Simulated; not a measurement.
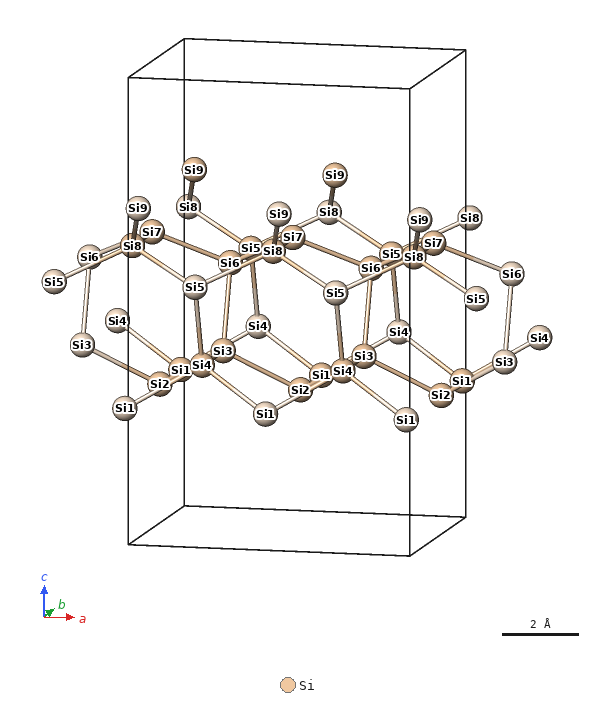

**Figure 1.** The input geometry (ball-and-stick view of the 2 × 1 repeat of the cell, with the vacuum cut short, seen slightly off an axis; neighbours outside the cell are drawn fainter; atoms are numbered from 1 in the order of the input).

**Run report: Si, single-point calculation (part 1 of 2)**

Si (slab, 9 atoms in the cell), computed with DFT, PBE, plane waves, PAW, PAW set soft_1, spin-polarised.

The structure derives from a Materials Project entry. Figures and captions count atoms from 1; the log counts them from 0 in places.

## Input
```yaml
crystal:
  lattice:
    - [3.8510822285, 0.0, 0.0]
    - [0.0, 6.3646810443, 0.0]
    - [0.0, 0.0, 19.7525435318]
  atoms:
    - { symbol: Si, position: [0.0, 0.9370679282, 0.2025055656] }
    - { symbol: Si, position: [0.0, 0.5629320718, 0.2025055656] }
    - { symbol: Si, position: [0.5, 0.4370679282, 0.2587875163] }
    - { symbol: Si, position: [0.5, 0.0629320718, 0.2587875163] }
    - { symbol: Si, position: [0.5, 0.9333044702, 0.3720589482] }
    - { symbol: Si, position: [0.5, 0.5666955298, 0.3720589482] }
    - { symbol: Si, position: [0.0, 0.4259907587, 0.4177964989] }
    - { symbol: Si, position: [0.0, 0.0740092413, 0.4177964989] }
    - { symbol: Si, position: [0.1666666667, 0.7593240921, 0.4863985041], spin: 2.0 }
basis:
  ecutwfc: "350 eV"
kpoints:
  mp_grid: { grid: [7, 4, 1] }
hamiltonian:
  xc: pbe
  pseudopotentials: { kind: paw, paw: { folder: soft_1 } }
scf:
  occupations: { method: gaussian, width: 0.05 }
output:
  forces: true
  eigenvalues: true
magnetization:
  spin_polarized: true
efield:
  axis: 3
  dipole_correction: true
  ramp_width: 0.04
accuracy: low
```

Hardware: 2 threads of Intel Xeon (Sapphire Rapids), 32 GiB of memory available, shared host.

Run as:
```bash
dft run input.yaml --threads 2 --pin off --max-ram 6144MiB --backend cpu --events-out ev --progress --plain --runs-dir out
```

## Log
```
Warning: basis.ecutwfc = 350 eV is below the records' recommended 420 eV, and the density's cutoff is lower with it unless basis.ecutrho_ratio is high enough to keep the records' density cutoff: compare with a run at a higher cutoff
Engine: dft, x86_64-unknown-linux-gnu
Pseudopotentials: kind: paw
Pseudopotential: Si, paw, valence charge 4, recommended cutoff 420 eV (normal), [file]
Functional definition: PBE
  parameter kappa = 0.804
  parameter beta = 0.06672455060314922
  exchange = pbe_x(kappa = kappa, mu = beta*pi^2/3)
  correlation = pbe_c(beta = beta)
Crystal: 9 atoms, lattice volume = 484.153 Å³
Basis set: ecut = 350 eV, 7217 PW (Γ), exchange–correlation on 48×80×250 points (8 copies of the dense FFT grid, shifted against one another)
Bands: 28, of which v1, the nominal top of the filled ones, is band 18 counted from 1 (17 counted from 0)
Symmetry: 1 space group operations
k-points: 15 of 28 (time reversal used)
Non-local potential: Si, projectors of the file, l = 0: 2, l = 1: 2, l = 2: 1
PAW form: soft (Blöchl's): semilocal exchange-correlation on the pseudo side does not see the compensation charge
PAW one-centre angular grid: Si, 110 points (default); XC on 64 Gauss nodes
Initial density: superposition of atomic densities (neutral atoms: chi_scale 0, normalization atom)
Starting moments: Σ|m| = 2 μB on 1 of 9 sites
Initial wavefunctions: pseudopotential atomic-orbital guess
Functional: x = pbe(κ = 0.804, μ = 0.2195149727645171), c = pbe(β = 0.06672455060314922)
```

Time and hardware: the run behind this (9 atoms in its input) took 21 s on 2 threads of Intel Xeon Platinum 8488C (Sapphire Rapids). The machine was shared, so the time is rough. The program was a development build.
